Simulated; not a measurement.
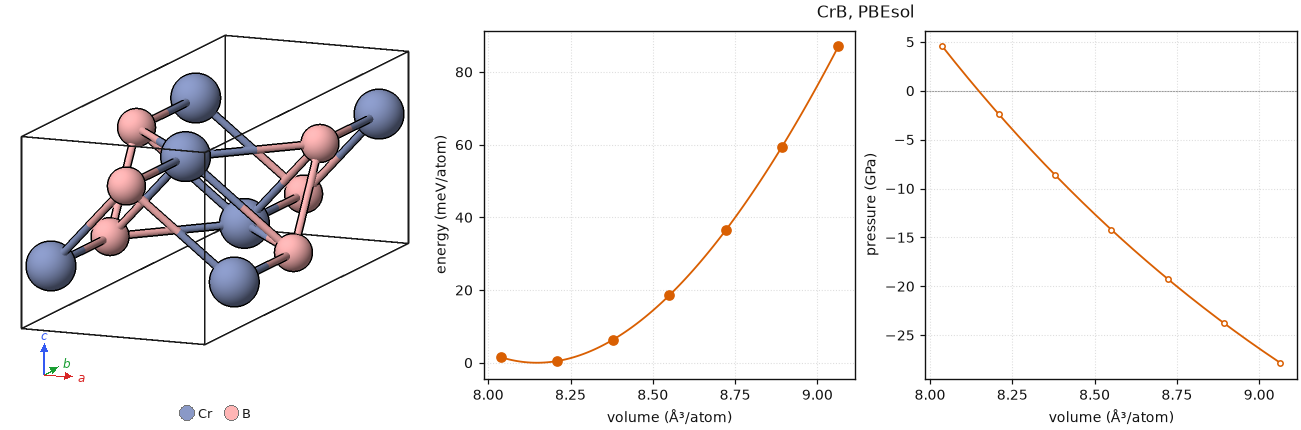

Plotted: energy and pressure against volume for CrB, space group Cmcm (No. 63). The conventional cell is drawn beside the plot.

The given structure:
```
CELL_PARAMETERS angstrom
1.48450 -3.92900 0.00000
1.48450 3.92900 0.00000
0.00000 0.00000 2.93200
ATOMIC_POSITIONS crystal
Cr 0.14450 0.85550 0.25000
Cr 0.85550 0.14450 0.75000
B 0.43500 0.56500 0.25000
B 0.56500 0.43500 0.75000
```

Computed with an electronic-structure code: plane-wave DFT, collinear spins; energies at scaled volumes of the given cell, shape and fractions fixed, counted from the fit's minimum, third-order Birch-Murnaghan fit. Level: PBEsol, collinear spin.

| setting | value |
| --- | --- |
| k mesh | 10×10×9 |
| occupations | Fermi–Dirac |
| smearing width | 0.05 eV |
| potentials | built-in PAW |
| wave cutoff | 420 eV |
| density cutoff | 1680 eV |

### What equilibrium volume and bulk modulus follow from the curve?

A third-order Birch–Murnaghan fit gives V0 = 8.15 Å³/atom, B0 = 325 GPa and B′ = 4.1.

### What does the pressure do across the range?

It falls from 4.54 GPa at volume 8.0376 Å³/atom to −27.82 GPa at 9.0636 Å³/atom, and changes sign near 8.15 Å³/atom.

Limits of the calculation: shape and atomic fractions are frozen while scaling, which makes layered, chain and framework solids too stiff.

Time and hardware: a run of the PBEsol equation of state behind this (4 atoms in its input) took 2.1 min on one thread of Intel Xeon at 2.3 GHz. The host was shared, so the time is rough. The program was a development build.
